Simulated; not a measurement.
# Vibrational modes of GeS

GeS (space group Pnma, No. 62). Drawn is one of the zone-centre modes. The arrows give direction and relative size of each atom's displacement. Modes computed with PBE by linear response (a plane-wave cutoff of 420 eV and 4 × 8 × 6 k-points), at the computed lattice constants.

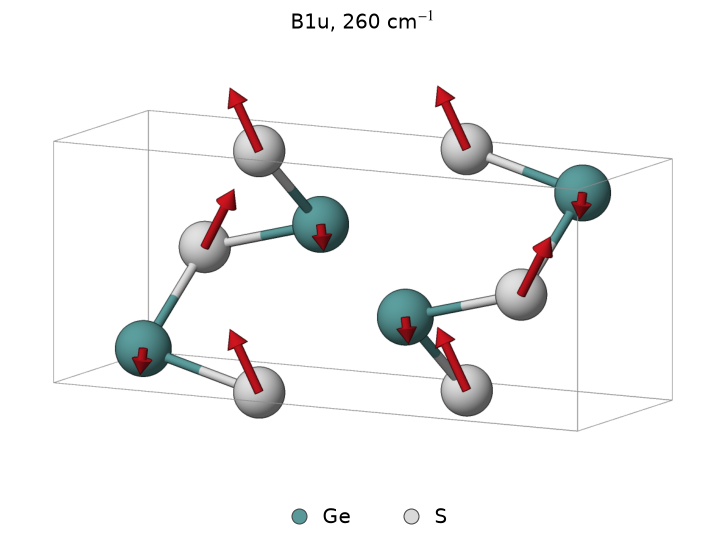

The B1u mode at 260 cm⁻¹: S has 74 % of the kinetic energy.

Its layers are held together partly by dispersion forces, which PBE leaves out, so spacings and soft modes between them are uncertain.

The run (DFPT phonons, PBE, GeS, 8 atoms, k-mesh 4×8×6, cutoff 420 eV) took 5.9 s on 1 × NVIDIA GB200 with 16 threads of Arm Neoverse V2, shared host.
